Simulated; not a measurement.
## Run report: C2H7Cl4NSn, single-point calculation

The run: single-point calculation of C2H7Cl4NSn. Method and program: RKS PBE0-D4/def2-TZVPP.

The geometry is the reactant side of a reaction. The reaction was set up to form Sn1–N7 and Cl2–H6 and to break Sn1–Cl2 and H6–N7 (atoms counted from 1 in the order of the input); sticks are drawn by distance alone. The geometry comes from this level: PBE0-D4/def2-TZVP.

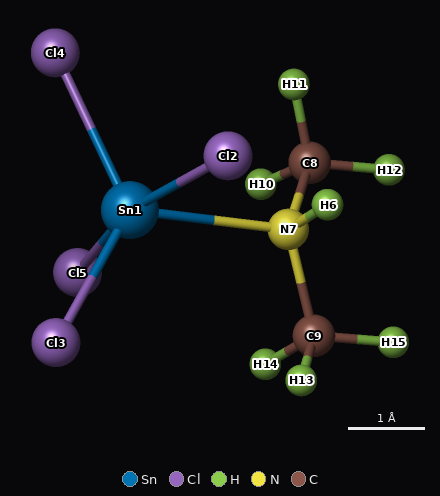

*The input geometry (ball-and-stick view, seen at a tilt; atoms are numbered from 1 in the order of the input). Sticks mark near contacts.*

Bond lengths as drawn: Cl–Sn 2.32 to 2.41 Å, C–H 1.09 Å, C–N 1.47 Å, H–N 1.02 Å and N–Sn 2.26 Å.

Summary:

```tsv
quantity	value
outcome	converged
total energy	−59588.3655 eV
mean-field energy	−59587.8337 eV
dispersion energy	−0.5318 eV
SCF solution under orbital rotations	stable
HOMO	−8.45 eV
LUMO	−2.58 eV
hardware	4 CPU threads and a GPU, shared host
wall time	4.1 s (CPU time 5.2 s)
peak memory	0.9 GiB
```

Input:
```yaml
crystal:
  periodic: [false, false, false]
  atoms:
    - {symbol: Sn, position_ang: [-0.325029, -0.903511, 1.517524]}
    - {symbol: Cl, position_ang: [1.901630, -1.808510, 1.399082]}
    - {symbol: Cl, position_ang: [-1.318389, -2.991652, 1.381958]}
    - {symbol: Cl, position_ang: [0.080837, 0.215695, 3.503745]}
    - {symbol: Cl, position_ang: [-2.353803, 0.264006, 1.068832]}
    - {symbol: H, position_ang: [1.360850, -0.306846, -0.382322]}
    - {symbol: N, position_ang: [0.417747, 0.081014, -0.372079]}
    - {symbol: C, position_ang: [0.491434, 1.543444, -0.264026]}
    - {symbol: C, position_ang: [-0.306603, -0.367997, -1.567845]}
    - {symbol: H, position_ang: [-0.514621, 1.939454, -0.135167]}
    - {symbol: H, position_ang: [1.095219, 1.814160, 0.602672]}
    - {symbol: H, position_ang: [0.940483, 1.965922, -1.166318]}
    - {symbol: H, position_ang: [-0.270043, -1.456284, -1.627969]}
    - {symbol: H, position_ang: [-1.345160, -0.049441, -1.492317]}
    - {symbol: H, position_ang: [0.145348, 0.060447, -2.465869]}
basis:
  gaussian: {orbitals: def2-TZVPP}
hamiltonian: {xc: pbe0, dispersion: d4}
output: {orbitals: {seedname: orbitals}}
```

Command:
```bash
dft run in.yaml --threads 4 --pin off --events-out ev --progress --plain --max-ram 66560MiB --backend cuda --devices 0, --max-vram 37GiB
```

Output:
```
Functional definition: PBE0
  name "PBE0"
  cite "Adamo & Barone, J. Chem. Phys. 110, 6158 (1999) doi:10.1063/1.478522"
  cite "Perdew, Burke & Ernzerhof, Phys. Rev. Lett. 77, 3865 (1996) doi:10.1103/PhysRevLett.77.3865"
  parent pbe
  parameter a = 0.25
  parameter kappa = 0.804
  parameter beta = 0.06672455060314922
  exchange = (1 - a)*pbe_x(kappa = kappa, mu = beta*pi^2/3) + a*exact_x
  correlation = pbe_c(beta = beta)
2689 factors; their error is unknown
mean field evaluation 1: about -59580.3199 eV, gradient 5.8e1 eV
mean field evaluation 2: about -59575.9809 eV, gradient 7.3e1 eV
mean field evaluation 4: about -59587.6206 eV, gradient 3.4e0 eV
mean field evaluation 8: about -59587.6469 eV, gradient 1.5e-1 eV
mean field evaluation 16: about -59587.8337 eV, gradient 7.1e-4 eV
mean field -59587.83369335 eV, -2189.8124981464 hartree, gradient 6.0e-5 eV, S^2 0.000000; 0 other end points of the search recorded, 0 dependent functions left out
reference -59587.83373295 eV, -2189.8124996015 hartree; 58, 58 occupied and 351, 351 virtual orbitals, 2689 factors
Total energy: -59588.36550324 eV, -2189.8320417993 hartree
```

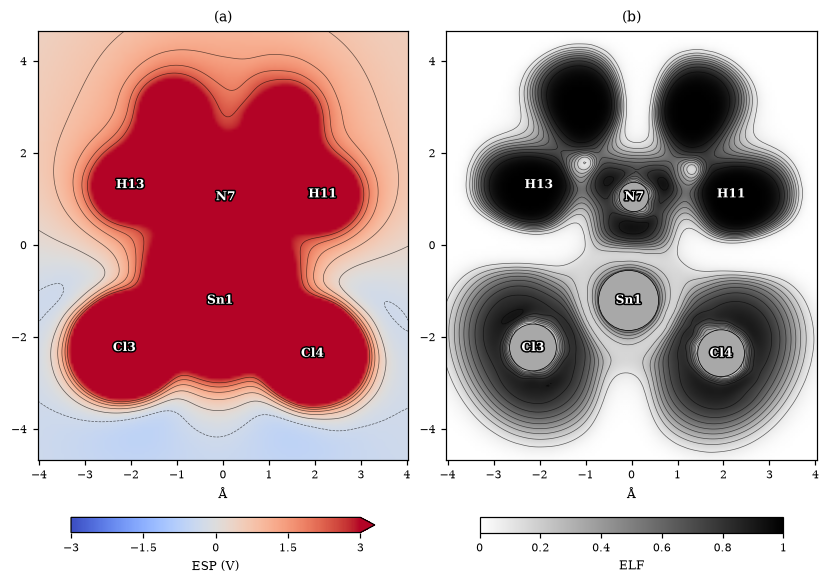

*(a) molecular electrostatic potential; (b) electron localisation function on the plane of atoms Cl3, Sn1 and Cl4. Grey discs, where drawn, cover atomic cores.*

The section cuts through Sn, Cl, N and H sites. Sn–N (2.26 Å): the ELF peaks at about 0.95 in the valence shell of N, 0.7 Å from its nucleus, and drops to about 0.15 between the two atoms. Sn–Cl (2.32 Å): the ELF peaks at about 0.85 in the valence shell of Cl, 0.8 Å from its nucleus, and drops to about 0.20 between the two atoms.

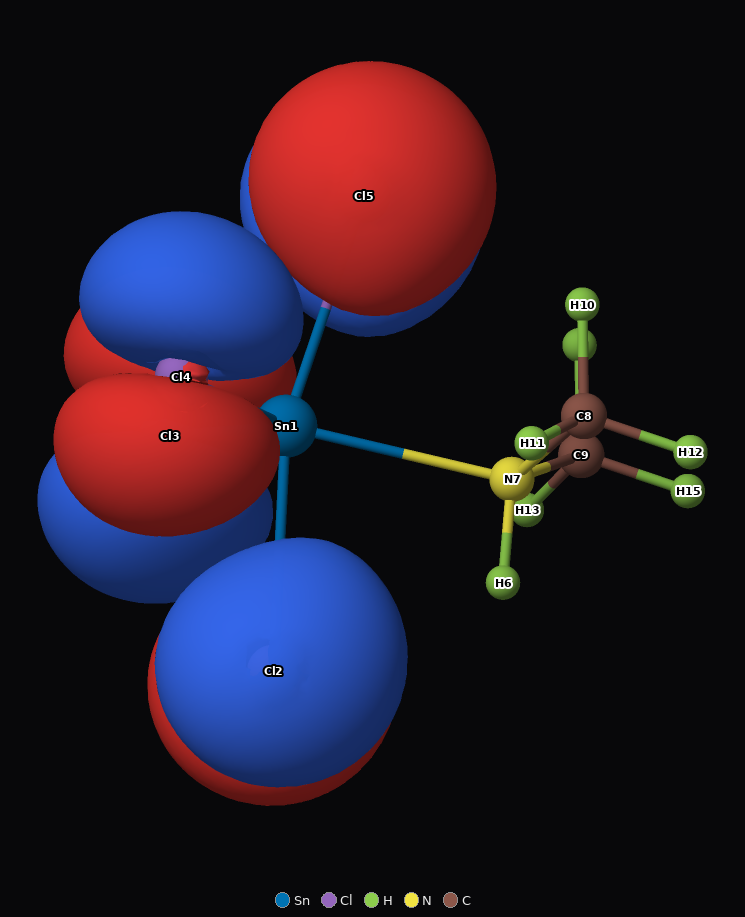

*One frontier orbital at ±0.06 Å⁻³ᐟ² (blue and red are the two phases), seen from the side.*

The HOMO, at −8.45 eV.

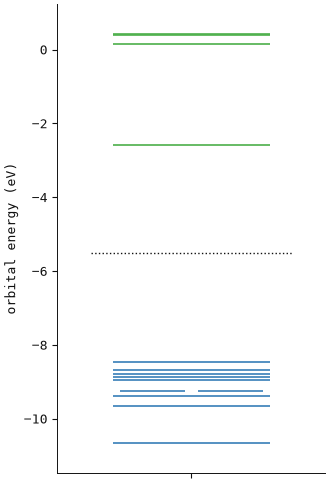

*Orbital energies near the frontier; the dotted line parts filled from empty levels, and levels within 0.02 eV of each other stand side by side.*

Highest filled −8.45 eV, lowest empty −2.58 eV, 5.87 eV apart.

Hardware used: one NVIDIA H100 GPU, with 4 threads of AMD EPYC 7R13. The machine and GPU were shared with other jobs. The program was a development build.
